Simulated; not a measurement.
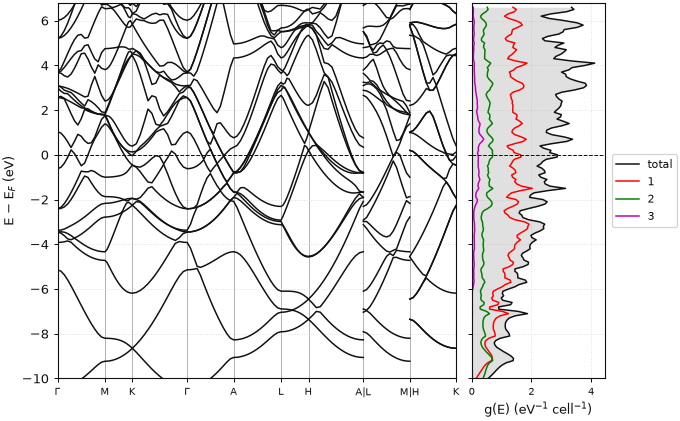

Band structure and density of states. Energies are counted from the Fermi level. The partial curves are projected on Löwdin-orthogonalised atomic shells; they sum to less than the total at higher energies, where shells without a projector contribute.

Structure: BeAl5, space group P6/mmm (No. 191), 6 atoms in the cell.

Method: DFT PBE, scalar-relativistic, plane waves, PAW, no spin polarisation, 12×12×8 k mesh, 420 eV cutoff.

Question: Assign each number in the legend. The candidates: Al 3p, Al 3s, Be 2s.

Answer: 1 is Al 3p; 2 is Al 3s; 3 is Be 2s.

Question: Is there a gap at the Fermi level?

Answer: A metal: bands cross the Fermi level along this path.

The structure is an invented one, so it need not be a known or stable phase.

Run time: the PBE single point behind this (6 atoms in its input) took 63 s of wall time on one thread of Arm Neoverse V2, with a peak memory of 0.51 GiB. The host was shared, so the time is rough. The program was a development build.
